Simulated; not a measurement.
# TmPb3: what the fields show

The calculation's input:

```
crystal:
  lattice:
    - [4.7618245339, 0.0, 0.0]
    - [0.0, 4.7618245339, 0.0]
    - [0.0, 0.0, 4.7618245339]
  atoms:
    - { symbol: Pb, position: [0.5, 0.5, 0.0] }
    - { symbol: Pb, position: [0.5, 0.0, 0.5] }
    - { symbol: Pb, position: [0.0, 0.5, 0.5] }
    - { symbol: Tm, position: [0.0, 0.0, 0.0], spin: 2.0 }
hamiltonian:
  xc: pbe
  pseudopotentials: { kind: paw }
magnetization:
  spin_polarized: true
kpoints:
  mp_grid: { grid: [6, 6, 6] }
scf:
  occupations: { method: fermi_dirac, width: 0.05 }
output:
  forces: true
  stress: true
  eigenvalues: true
  write_density: true
  write_potential: true
  elf: true
  volumetric_format: npy
```

Command:

```sh
dft run input.yaml --threads 2 --pin off --max-ram 5120MiB --backend cpu --events-out ev --progress --plain --runs-dir out
```

Below, planes, directions and counts refer to the conventional cell (a = 4.76 Å, b = 4.76 Å, c = 4.76 Å, α = 90.00°, β = 90.00°, γ = 90.00°).

Space group Pm-3m; computed pressure about 5 GPa in this cell; the SCF solution may not be the lowest one; no Hubbard U on the f states and no spin–orbit coupling; the program warned that an open shell was started evenly filled; spin-polarised.

Computed with Kohn-Sham DFT of a periodic cell, PBE, built-in PAW.

Core electrons are frozen (PAW), and the valence fields are smoothed inside the atomic spheres.

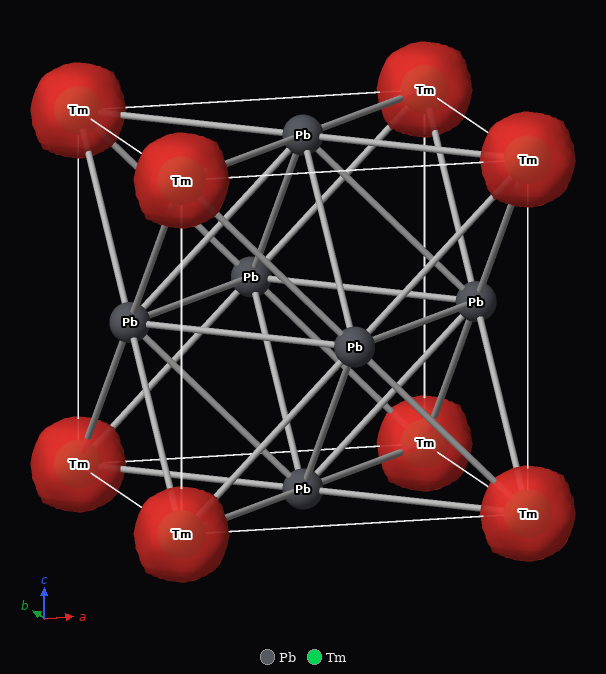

Figure 1. Isosurface of the spin density (up minus down) at +0.2 e/Å³ (red), seen slightly off an axis. Sticks mark near contacts.

Which atoms carry the moments, and with what signs?

Answer. The spin density sits on Tm: +1.2 μB in one cell of 4 atoms: parallel moments, as they must be, since the calculation's own cell holds one magnetic site. The cell of the calculation (4 atoms) carries 1.2 μB of net spin moment.

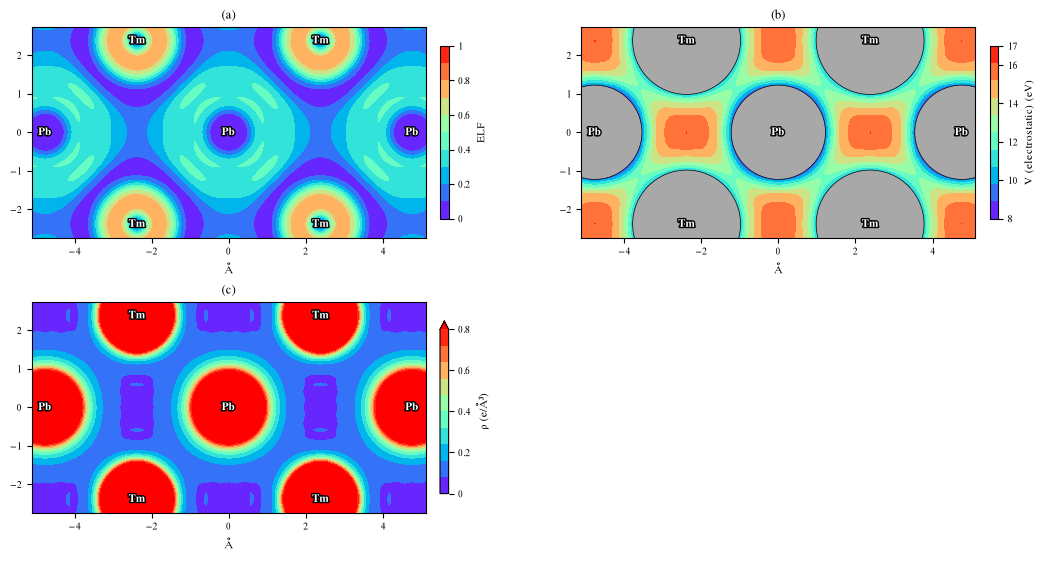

Figure 2. (a) ELF; (b) electrostatic potential (local pseudopotential plus Hartree) felt by an electron; (c) valence electron density on the (010) plane of the conventional cell. Grey discs cover the atomic cores in the potential map.

Describe what can be read from this map.

Answer.
- The section cuts through Pb and Tm sites.
- Tm–Pb (3.37 Å): ρ is about 0.13 e/Å³ halfway; the ELF is about 0.25 at the midpoint and 0.10 at its lowest between the atoms; no shared electron pair shows on this line.
- Between the atoms the lowest density in this plane is 0.05 e/Å³.
- The features right at Tm lie inside the PAW spheres, where the map follows smoothed inner orbitals and isn't to be read closely.
- Outside the cores the potential energy rises away from the atoms and is highest about 2.4 Å from the nearest atoms; its zero is arbitrary.

The PBE single point behind this (4 atoms in its input) took 45 s of wall time on 2 threads of Arm Neoverse N1, with a peak memory of 0.48 GiB. The host was shared, and the program was a development build.
